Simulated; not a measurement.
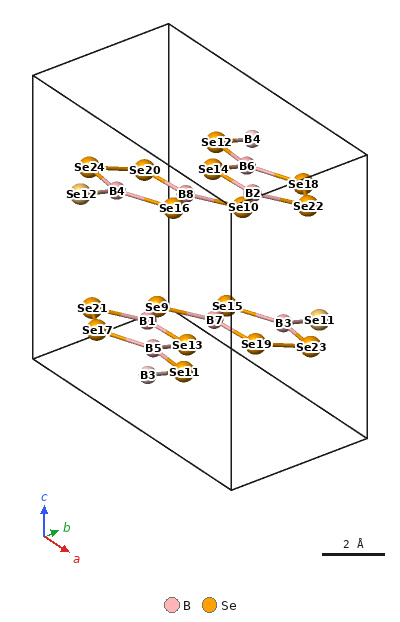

Figure 1. The input geometry (ball-and-stick view of the cell of the calculation, seen slightly off an axis; neighbours outside the cell are drawn fainter; atoms are numbered from 1 in the order of the input). Near neighbours in the crystal (not all of them lie inside the picture): B has 3 Se at 1.93 to 1.97 Å; Se has 2 B at 1.94 to 1.97 Å; Se has 1 B at 1.93 to 1.94 Å and 1 Se at 2.38 Å.

## Single-point calculation, with input and output: BSe₂ (part 1 of 2)

The run: single-point calculation of BSe₂ (P2₁/c, 24 atoms in the cell). Method and program: DFT, PBE, plane waves, PAW, no spin polarisation.

The structure derives from a Materials Project entry. Figures and captions count atoms from 1; the log counts them from 0 in places.

### The program's output
```
Engine: dft, x86_64-unknown-linux-gnu
Pseudopotentials: kind: paw
Pseudopotential: B, paw, valence charge 3, recommended cutoff 420 eV (normal), B.paw
Pseudopotential: Se, paw, valence charge 16, recommended cutoff 420 eV (normal), Se.paw
Functional definition: PBE
  parameter kappa = 0.804
  parameter beta = 0.06672455060314922
  exchange = pbe_x(kappa = kappa, mu = beta*pi^2/3)
  correlation = pbe_c(beta = beta)
Crystal: 24 atoms, lattice volume = 741.023 Å³
Basis set: ecut = 420 eV, 14501 PW (Γ), exchange–correlation on 108×160×128 points (8 copies of the dense FFT grid, shifted against one another)
Bands: 168, of which v1, the nominal top of the filled ones, is band 140 counted from 1 (139 counted from 0)
Symmetry: 4 space group operations
Space group: P21/c (ITA 14), of the structure as read, at distance tolerance 9.0e-5 Å
k-points: 30 of 64
Non-local potential: B, projectors of the file, l = 0: 2, l = 1: 2, l = 2: 1
Non-local potential: Se, projectors of the file, l = 0: 2, l = 1: 2, l = 2: 3, l = 3: 1
PAW form: soft (Blöchl's): semilocal exchange-correlation on the pseudo side does not see the compensation charge
PAW one-centre angular grid: B, 110 points (default); XC on 64 Gauss nodes
PAW one-centre angular grid: Se, 590 points (default); XC on 64 Gauss nodes
Initial density: superposition of atomic densities (neutral atoms: chi_scale 0, normalization atom), corrected by the library's trained network
Initial wavefunctions: pseudopotential atomic-orbital guess
Functional: x = pbe(κ = 0.804, μ = 0.2195149727645171), c = pbe(β = 0.06672455060314922)
SCF iter   1: F=—  HF=-88756.046414 eV  |F-HF|=—  |Δ(HF+E_count)|=         —  Δρ=2.35e-3  dr2=6.97e-2  ethr=1.77e-3  ⟨swp⟩=6.0  Hψ=18814  notcnv=0  defer=26
preconditioner: auto → Resta (q_TF=auto, 2.320 Å⁻¹)  ε∞=3.2  [insulator: Δε(μ)=1.754 eV  Ē_g=10.078 eV  σ=0.010 eV  W_gap=1.00  n_scr=152 (ndim 8)  ℏωp=14.9 eV  f_vac=0.314  D(μ)=0.00/eV (n_scr^D=0)  ε∞_Penn≈3.2]
SCF iter   2: F=—  HF=-88756.034068 eV  |F-HF|=—  |Δ(HF+E_count)|=   1.23e-2  S|Δr|=    0.00e0  Δρ=1.13e-3  dr2=1.28e-2  ethr=2.49e-5  ⟨swp⟩=2.5  Hψ=6919  notcnv=0  defer=612
SCF iter   3: F=—  HF=-88756.034498 eV  |F-HF|=—  |Δ(HF+E_count)|=   4.29e-4  S|Δr|=    0.00e0  Δρ=3.34e-4  dr2=1.39e-3  ethr=4.56e-6  ⟨swp⟩=3.0  Hψ=8488  notcnv=0  defer=432
automatic band count: iteration 3 solves 162 bands in place of 168: the levels show a gap, and the empty bands left out lie too high to hold charge; the band table lists the bands solved (type scf.n_extra_bands for more)
SCF iter   4: F=—  HF=-88756.034690 eV  |F-HF|=—  |Δ(HF+E_count)|=   1.92e-4  S|Δr|=    0.00e0  Δρ=1.21e-4  dr2=1.97e-4  ethr=4.97e-7  ⟨swp⟩=2.0  Hψ=8405  notcnv=0  defer=432
SCF iter   5: F=—  HF=-88756.034765 eV  |F-HF|=—  |Δ(HF+E_count)|=   7.46e-5  S|Δr|=    0.00e0  Δρ=4.61e-5  dr2=2.48e-5  ethr=7.03e-8  ⟨swp⟩=2.3  Hψ=7094  notcnv=0  defer=432
SCF iter   6: F=—  HF=-88756.034515 eV  |F-HF|=—  |Δ(HF+E_count)|=   2.49e-4  S|Δr|=    0.00e0  Δρ=1.87e-5  dr2=5.87e-6  ethr=8.85e-9  ⟨swp⟩=2.0  Hψ=6124  notcnv=0  defer=432
SCF iter   7: F=—  HF=-88756.034518 eV  |F-HF|=—  |Δ(HF+E_count)|=   2.87e-6  S|Δr|=    0.00e0  Δρ=5.19e-6  dr2=3.12e-7  ethr=2.10e-9  ⟨swp⟩=3.0  Hψ=8399  notcnv=0  defer=432
SCF iter   8: F=-88756.034519 eV  HF=-88756.034519 eV  |F-HF|=3.46e-8  |Δ(HF+E_count)|=   5.18e-7  S|Δr|=    0.00e0  Δρ=1.76e-6  dr2=3.96e-8  ethr=3.57e-11  ⟨swp⟩=10.0  Hψ=20995  notcnv=0
SCF 1 converged in 8 iterations: F = -88756.034519 eV  dr2 = 3.96e-8
  greatest PAW one-centre occupation: 1.000 electrons in one spin orbital (limit 2), on the Se atom at site 19 (counted from 0), in its partial waves of l = 2
```

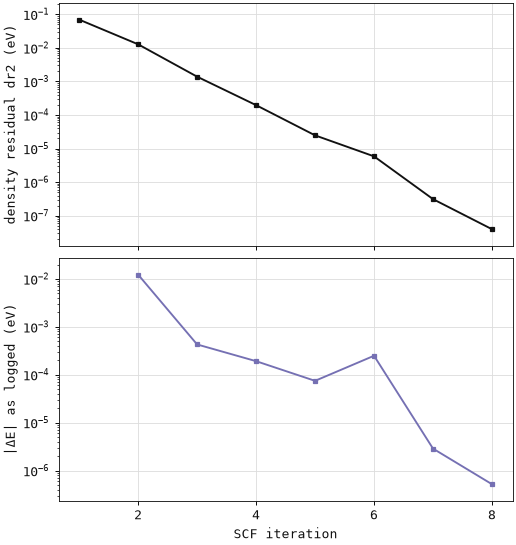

Figure 2. Convergence of the self-consistent field: density residual dr2 and size of the energy change against the SCF iteration. The residual falls at every step.

```
SCF converged after 8 iterations
Stability not checked: this state was not tested for a lower state beside it, because cold or Methfessel-Paxton smearing, or corrected tetrahedra, fill the levels in a way that the test cannot read (fill_not_monotonic; see scf.lower_state_search)
Free energy (F): -88756.034519 eV
Harris-Foulkes:  -88756.034519 eV  (|F-HF|=3.46e-8)
Internal energy: -88756.034519 eV  (E = F + TS)
E sigma→0 (E₀):  -88756.034519 eV
Fermi energy:    3.517450 eV
Step filling:    the computed levels leave a gap of 1.7094 eV = 170.9 smearing widths at the electron count; against every level under it full and every level over it empty, smearing changes F+E_penalty+E_count by +0.00e0 meV and its σ→0 estimate by +0.00e0 meV
--- Per-component energies (eV) ---
  E_band       = -7530.472911
  E_kinetic    = 2248.043471
  E_local      = -51236.629904  (includes V_loc(G=0)·N_el)
  E_nonlocal   = -9426.221907
  E_hartree    = 24629.845591
  E_xc         = -1907.153510
  E_vxc        = -1851.665122  (∫ρ·V_xc dr)
  E_paw        = -31212.714405  (= ΣΔE_a)
  E_vpaw       = 3476.307853  (= ΣTr[D̂ρ^β])
  E_aug_tail   = -0.009329  (compensation charges beyond the density's cutoff)
  E_ewald      = -21851.194525
  E_smearing   = -0.000000  (= −TS)
  E_closure    = -0.000000  (closes the sum)
  Σ components = -88756.034519   (vs F -88756.034519, Δ=0.00e0)
--- Forces (eV/Å), atoms counted from 1 ---
  atom   1  B     -0.00002971     0.00323058    -0.00048002
  atom   2  B      0.00002971    -0.00323058     0.00048002
  atom   3  B      0.00002971     0.00323058     0.00048002
  atom   4  B     -0.00002971    -0.00323058    -0.00048002
  atom   5  B      0.00318249    -0.00099170    -0.00070119
  atom   6  B     -0.00318249     0.00099170     0.00070119
  atom   7  B     -0.00318249    -0.00099170     0.00070119
  atom   8  B      0.00318249     0.00099170    -0.00070119
  atom   9  Se     0.00064229     0.00172878    -0.00391062
  atom  10  Se    -0.00064229    -0.00172878     0.00391062
  atom  11  Se    -0.00064229     0.00172878     0.00391062
  atom  12  Se     0.00064229    -0.00172878    -0.00391062
  atom  13  Se    -0.00450544     0.00007631     0.00094277
  atom  14  Se     0.00450544    -0.00007631    -0.00094277
  atom  15  Se     0.00450544     0.00007631    -0.00094277
  atom  16  Se    -0.00450544    -0.00007631     0.00094277
  atom  17  Se     0.00247279     0.00240649     0.00018800
  atom  18  Se    -0.00247279    -0.00240649    -0.00018800
  atom  19  Se    -0.00247279     0.00240649    -0.00018800
  atom  20  Se     0.00247279    -0.00240649     0.00018800
  atom  21  Se     0.00024238    -0.00747798     0.00006989
  atom  22  Se    -0.00024238     0.00747798    -0.00006989
  atom  23  Se    -0.00024238    -0.00747798    -0.00006989
  atom  24  Se     0.00024238     0.00747798     0.00006989
  max |Σ_I F_I| component: 9.22e-19 eV/Å
--- Stress (GPa, compression-positive) ---
        0.022697      -0.000000      -0.013145
       -0.000000       0.029807      -0.000000
       -0.013145      -0.000000       0.040404
  P = ⅓ Tr σ = 0.0310 GPa (0.310 kbar)
--- Band table (eV; the first three rows and the last of 30) ---
  k-point 0: bands = ["-45.0493", "-45.0493", "-45.0493", "-45.0493", "-45.0061", "-45.0061", "-45.0061", "-45.0061", "-44.9307", "-44.9307", "-44.9307", "-44.9307", "-44.9165", "-44.9165", "-44.9165", "-44.9165", "-44.9099", "-44.9099", "-44.9099", "-44.9099", "-44.8211", "-44.8211", "-44.8211", "-44.8211", "-44.7718", "-44.7718", "-44.7718", "-44.7718", "-44.7710", "-44.7710", "-44.7710", "-44.7710", "-44.6802", "-44.6802", "-44.6802", "-44.6802", "-44.6790", "-44.6790", "-44.6790", "-44.6790",
      "-44.5768", "-44.5768", "-44.5768", "-44.5768", "-44.5730", "-44.5730", "-44.5730", "-44.5730", "-44.5199", "-44.5199", "-44.5199", "-44.5199", "-44.5132", "-44.5132", "-44.5132", "-44.5132", "-44.5051", "-44.5051", "-44.5051", "-44.5051", "-44.4495", "-44.4495", "-44.4495", "-44.4495", "-44.4471", "-44.4471", "-44.4471", "-44.4471", "-44.4379", "-44.4379", "-44.4379", "-44.4379", "-44.3603", "-44.3603", "-44.3603", "-44.3603", "-44.3581", "-44.3581", "-44.3581", "-44.3580",
      "-12.1113", "-12.0399", "-11.8252", "-11.7882", "-10.8423", "-10.7751", "-10.6904", "-10.6815", "-10.5530", "-10.5462", "-9.9534", "-9.9228", "-9.3078", "-9.3054", "-8.9839", "-8.9584", "-4.6826", "-4.6764", "-4.2941", "-4.2646", "-3.2896", "-3.2150", "-2.9929", "-2.9812", "-2.0280", "-2.0101", "-1.8508", "-1.8385", "-1.4229", "-1.3775", "-1.2086", "-0.9699", "-0.9210", "-0.5795", "-0.3410", "-0.3291", "-0.3054", "-0.0882", "-0.0763", "-0.0181",
      "0.1086", "0.1722", "0.3061", "0.4779", "0.4857", "0.4906", "0.6146", "0.6939", "0.9981", "1.0388", "1.0604", "1.0943", "1.1362", "1.1741", "1.6492", "1.6788", "1.9341", "2.0449", "2.3991", "2.6627", "4.3942", "4.5212", "5.0382", "5.0937", "5.3795", "5.4296", "5.6455", "5.7613", "6.1347", "6.2107", "6.3250", "6.4409", "6.5954", "6.9094", "6.9620", "6.9967", "7.0445", "7.2469", "7.4258", "7.5482",
      "7.8868", "7.9194"]
```

Time and hardware: the run behind this (24 atoms in its input) took 78 s of wall time on 4 threads of Intel Xeon Platinum 8259CL (Skylake/Cascade Lake), with a peak memory of 4.1 GiB. Launch command: `dft run input.yaml --threads 4 --pin off --max-ram 10240MiB --backend cpu --events-out ev --progress --plain --runs-dir out`. The host was shared, and the program was a development build.
